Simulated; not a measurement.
# How the atoms of Sr₃SnO vibrate

Sr₃SnO, cubic, space group Pm3̄m (No. 221), with a = 5.092 Å. The arrows show how the atoms move in two of the vibrations at the zone centre; half a period later all arrows turn round. Modes computed with PBEsol by linear response (a plane-wave cutoff of 420 eV and 8 × 8 × 8 k-points), at the computed lattice constants.

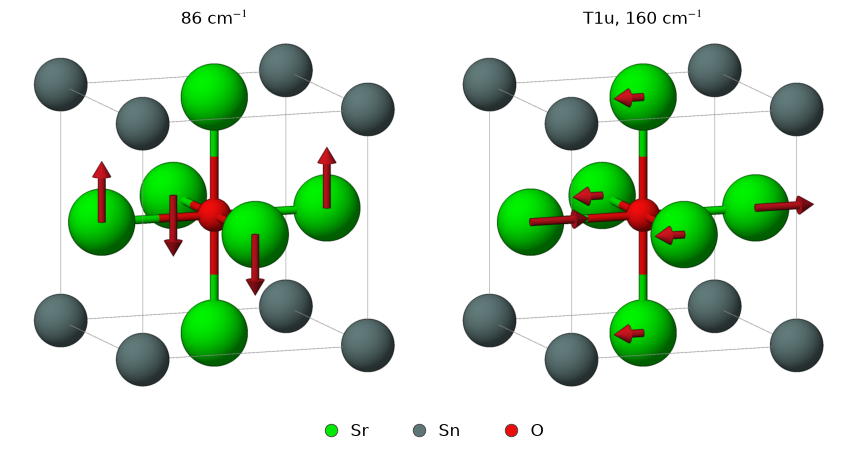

The mode at 86 cm⁻¹ is threefold, so the motion can also point elsewhere; in it the Sn atom and the O atom stay at rest and the Sr atoms move. The T1u mode at 160 cm⁻¹ is threefold, so the motion can also point elsewhere; in it the Sn atom and the O atom stay at rest and the Sr atoms move.

Run time: 2 min on 4 threads of Intel Xeon at 2.50GHz (Skylake/Cascade Lake), shared host (DFPT phonons, PBEsol, Sr3SnO, 5 atoms, k-mesh 8×8×8, cutoff 420 eV).
